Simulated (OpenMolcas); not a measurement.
Run report: Cr⁴⁺, multiconfigurational calculation

Cr⁴⁺, among 2 point charges of −2 e at 2.08 Å, linear (D∞h), whose field is part of the energies. Computed at this level: state-averaged SS-CASPT2, IPEA shift 0.25, imaginary shift 0.1 hartree, closed shells 3s 3p correlated, active space 2 electrons in the shell 3d, basis ANO-RCC-VDZP, DKH2 scalar Hamiltonian, spin-orbit coupling by RASSI with atomic mean-field integrals (OpenMolcas).

### Results in brief

- outcome: converged
- energy of the lowest spin-free term: −1050.31455 hartree
- energy of the lowest spin-orbit level: −1050.31698 hartree
- CASPT2 correlation energy: −0.2304 hartree
- largest spread among components of a term: 1.0 cm⁻¹
- lowest reference weight: 0.956
- hardware: 1 thread of Intel Xeon (Granite Rapids), 176 GiB of memory available, shared host
- wall time: 1 s

### Notes

Limits: point charges lack covalency, field too small at true ligand charges.

### Input file
```
&GATEWAY
Coord
1

Cr 0.0 0.0 0.0
Basis=ANO-RCC-VDZP
Group=XYZ
NoMove
AngMom=0.0 0.0 0.0
AMFI
XField
1 Angstrom 0
0.000000 0.000000 2.080000 -2.000000
&SEWARD
&RASSCF
FileOrb=start.orb
Symmetry=1
Spin=3
nActEl=2 0 0
Inactive=3 6
Ras2=5 0
CIRoot=10 10 1
SDav=10
CIMx=300
Iter=120 100
PrWF=0.3
OrbListing=Nothing
MaxOrb=0
>>> COPY $Project.JobIph JOB001
&RASSCF
FileOrb=start.orb
Symmetry=1
Spin=1
nActEl=2 0 0
Inactive=3 6
Ras2=5 0
CIRoot=15 15 1
SDav=15
CIMx=300
Iter=120 100
PrWF=0.3
OrbListing=Nothing
MaxOrb=0
>>> COPY $Project.JobIph JOB002
&RASSI
NrOfJobIphs=2 10 15
1 2 3 4 5 6 7 8 9 10
1 2 3 4 5 6 7 8 9 10 11 12 13 14 15
IphNames
JOB001
JOB002
EJob
SpinOrbit
DIPRint=1.0
SOCoupling=1000.0
Subsets=2
Property=9
'ANGMOM' 1 'ANGMOM' 2 'ANGMOM' 3 'MLTPL  1' 1 'MLTPL  1' 2 'MLTPL  1' 3
'AMFI' 1 'AMFI' 2 'AMFI' 3
SOProperty=3
'ANGMOM' 1 'ANGMOM' 2 'ANGMOM' 3
>>> COPY JOB001 $Project.JobIph
&CASPT2
Multistate=10 1 2 3 4 5 6 7 8 9 10
NoMult
Frozen=2 3
IPEA=0.25
Imaginary=0.1
MaxIter=60
WThr=0.0 0.3 0.05
PrWF=0.5
NoMix
>>> COPY JOB002 $Project.JobIph
&CASPT2
Multistate=15 1 2 3 4 5 6 7 8 9 10 11 12 13 14 15
NoMult
Frozen=2 3
IPEA=0.25
Imaginary=0.1
MaxIter=60
WThr=0.0 0.3 0.05
PrWF=0.5
NoMix
```

The file start.orb holds starting orbitals from an earlier step. A driver script formed the levels outside the program, from RASSI's spin-orbit matrix and the CASPT2 energies (for multi-state variants, the effective Hamiltonian), averaged over the components of each term or state. The log and the time are those of the CASPT2 step.

Command:
```bash
OMP_NUM_THREADS=1 MOLCAS_MEM=1689 MOLCAS_PROJECT=a pymolcas a.inp > a.log  # once for each step of the input, in one work folder
```

### Output (extracts)
```
--- CASPT2 ---
Orbital specifications:
      -----------------------

      Symmetry species                           1   2
                                                ag  au
      Frozen orbitals                            2   3
      Inactive orbitals                          1   3
      Active orbitals                            5   0
      Secondary orbitals                         7  13
      Deleted orbitals                           0   0
      Number of basis functions                 15  19
Type of calculation                        SS-CASPT2
      Fock operator                              state-specific
      IPEA shift                                 0.25
      Real shift                                 0.00
      Imaginary shift                            0.10
      The input orbitals will be transformed to quasi-canonical
Reference energy:       -1050.0841672430
      E2 (Non-variational):      -0.2303189362
      Shift correction:          -0.0000652690
      E2 (Variational):          -0.2303842052
      Total energy:           -1050.3145514482
      Residual norm:              0.0000001897
      Reference weight:           0.96410
      Contributions to the CASPT2 correlation energy
      Active & Virtual Only:         -0.0034342734
      One Inactive Excited:          -0.0782131561
      Two Inactive Excited:          -0.1486715067
Reference energy:       -1050.0841672430
      E2 (Non-variational):      -0.2303189362
      Shift correction:          -0.0000652690
      E2 (Variational):          -0.2303842052
      Total energy:           -1050.3145514482
      Residual norm:              0.0000001897
      Reference weight:           0.96410
      Contributions to the CASPT2 correlation energy
      Active & Virtual Only:         -0.0034342734
      One Inactive Excited:          -0.0782131561
      Two Inactive Excited:          -0.1486715067
::    CASPT2 Root  1     Total energy:  -1050.31455145
::    CASPT2 Root  2     Total energy:  -1050.31455145
::    CASPT2 Root  3     Total energy:  -1050.30767344
::    CASPT2 Root  4     Total energy:  -1050.30217921
::    CASPT2 Root  5     Total energy:  -1050.30217920
::    CASPT2 Root  6     Total energy:  -1050.29500871
::    CASPT2 Root  7     Total energy:  -1050.29500871
::    CASPT2 Root  8     Total energy:  -1050.24743447
::    CASPT2 Root  9     Total energy:  -1050.20598241
::    CASPT2 Root 10     Total energy:  -1050.20598239
--- CASPT2 ---
Orbital specifications:
      -----------------------

      Symmetry species                           1   2
                                                ag  au
      Frozen orbitals                            2   3
      Inactive orbitals                          1   3
      Active orbitals                            5   0
      Secondary orbitals                         7  13
      Deleted orbitals                           0   0
      Number of basis functions                 15  19
Type of calculation                        SS-CASPT2
      Fock operator                              state-specific
      IPEA shift                                 0.25
      Real shift                                 0.00
      Imaginary shift                            0.10
      The input orbitals will be transformed to quasi-canonical
Reference energy:       -1050.0160311806
      E2 (Non-variational):      -0.2418881005
      Shift correction:          -0.0000732554
      E2 (Variational):          -0.2419613559
      Total energy:           -1050.2579925366
      Residual norm:              0.0000001521
      Reference weight:           0.96143
      Contributions to the CASPT2 correlation energy
      Active & Virtual Only:         -0.0084854068
      One Inactive Excited:          -0.0766476307
      Two Inactive Excited:          -0.1567550630
Reference energy:       -1050.0081779164
      E2 (Non-variational):      -0.2419919201
      Shift correction:          -0.0000740597
      E2 (Variational):          -0.2420659798
      Total energy:           -1050.2502438961
      Residual norm:              0.0000001345
      Reference weight:           0.96129
      Contributions to the CASPT2 correlation energy
      Active & Virtual Only:         -0.0079536301
      One Inactive Excited:          -0.0779686836
      Two Inactive Excited:          -0.1560696063
::    CASPT2 Root  1     Total energy:  -1050.25799254
::    CASPT2 Root  2     Total energy:  -1050.25024390
::    CASPT2 Root  3     Total energy:  -1050.25024390
::    CASPT2 Root  4     Total energy:  -1050.23673969
::    CASPT2 Root  5     Total energy:  -1050.23673526
::    CASPT2 Root  6     Total energy:  -1050.23519556
::    CASPT2 Root  7     Total energy:  -1050.23519590
::    CASPT2 Root  8     Total energy:  -1050.21041300
::    CASPT2 Root  9     Total energy:  -1050.21041271
::    CASPT2 Root 10     Total energy:  -1050.18356928
::    CASPT2 Root 11     Total energy:  -1050.18356896
::    CASPT2 Root 12     Total energy:  -1050.16285465
::    CASPT2 Root 13     Total energy:  -1050.16285462
::    CASPT2 Root 14     Total energy:  -1050.15781132
::    CASPT2 Root 15     Total energy:  -1050.05092929
```

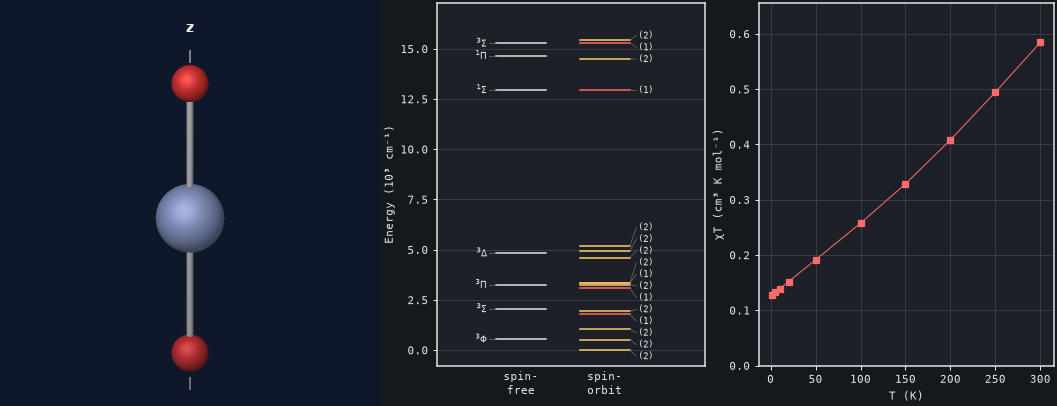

*Cr⁴⁺ (3d²) among 2 point charges of −2 e at 2.08 Å, arranged as: linear (D∞h), with its levels and susceptibility. Labels give the representation in O, Td, D4 or D3 as the site allows (double group for half-integer spin) where it could be assigned and, in brackets, the degeneracy; spin-free states, where drawn, share the zero of the spin-orbit levels. Powder susceptibility by Van Vleck's formula.*

The ground level is doubly degenerate, 100 % from states of spin multiplicity 3. Its principal g values are 0.00, 0.00 and 2.00, easy-axis. The next level lies at 514 cm⁻¹. The lowest spin-free state is ³Φ, from the free-ion F term; of the same spin there follow at 1,510 cm⁻¹ (³Σ), 2,720 cm⁻¹ (³Π) and 4,290 cm⁻¹ (³Δ) above it. χT is 0.128 cm³ K mol⁻¹ at 2 K and 0.585 at 300 K, an effective moment of 2.16 μB.
